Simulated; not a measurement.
# Paramagnetic NMR shifts of Li₃FeCPO₇ against temperature

Li₃FeCPO₇, monoclinic, space group P2₁/m (No. 11). Its Fe ions each carry a spin of 2, and some of their spin density reaches the other nuclei. That density was computed with PBEsol (U = 4 eV on Fe), relaxed atoms and all moments parallel, and scaled down to the polarisation that a field gives above the ordering temperature, as S(S + 1)/(T − θ), with θ set to zero, which leaves the size of the shifts rough.

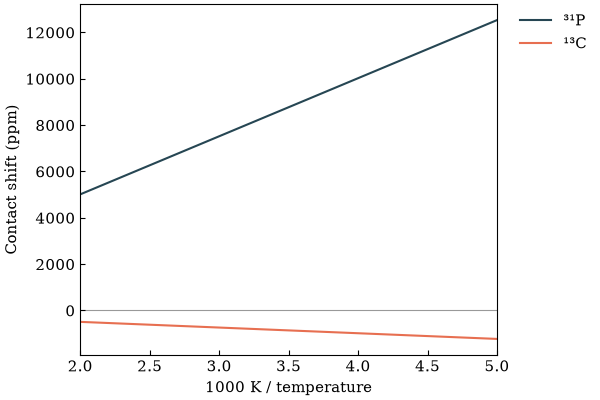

Of the nuclei drawn, P shifts most, from 11400 ppm at 220 K to 5220 ppm at 480 K. Against 1/T the curves are straight lines through the origin, as θ = 0 makes them obey Curie's law; couplings between the moments would shift them. Li and O are not drawn. Where the shift is negative, as on C, the spin density at the nucleus points against the moments. Ordinary chemical shifts hardly change with temperature, so such a plot tells the two apart. Orbital shifts and those from an anisotropic g aren't included. The moment is taken as spin alone, though Fe in this state can carry an orbital part. The run says nothing on whether this crystal structure is the stable one.

Cost of the run (SCF and fields at the nuclei, PBEsol+U, spin-polarised, Li3FePCO7, 26 atoms, k-mesh 5×4×3, cutoff 420 eV): 39 s of wall time on 4 threads of Intel Xeon Platinum 8488C (Sapphire Rapids), shared host.
